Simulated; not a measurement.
# Electronic density of states of Nb₃Sn

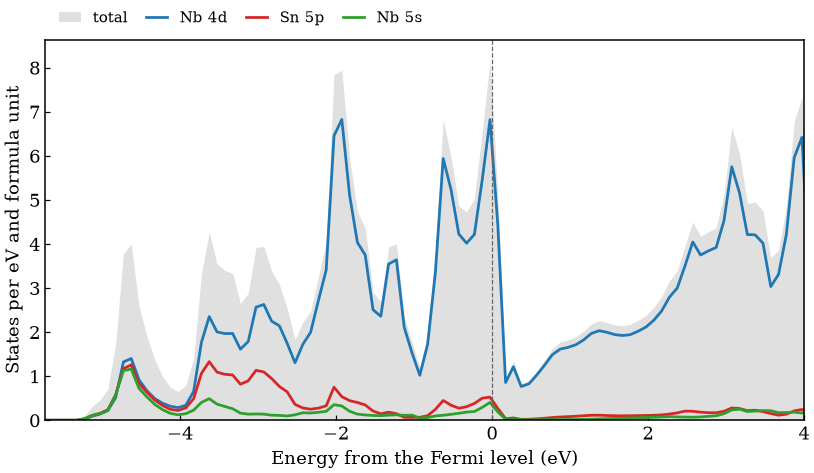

Nb₃Sn in the cubic space group Pm3̄n; a = 5.282 Å. An r²SCAN calculation by the program (a plane-wave cutoff of 500 eV and 6 × 6 × 6 k-points); the density of states was taken on 10 × 10 × 10 k-points. Zero is the Fermi level.

At the Fermi level lie 8.0 states per eV and formula unit, mainly Nb 4d (84 %). The Fermi level lies at a peak of the curve, which within 1.5 eV falls to 1.2 below and 0.83 above. Between −5.1 and 0 eV lie 4.3 filled Nb 4d states per atom, on average at −1.8 eV.

Spin–orbit coupling is left out; with Sn it would split and shift some states.

The run (SCF, bands and DOS, r2SCAN, Nb3Sn, 8 atoms, k-mesh 6×6×6, cutoff 500 eV, dense mesh 10×10×10) took 34 s on 4 threads of Arm Neoverse V2, shared host.
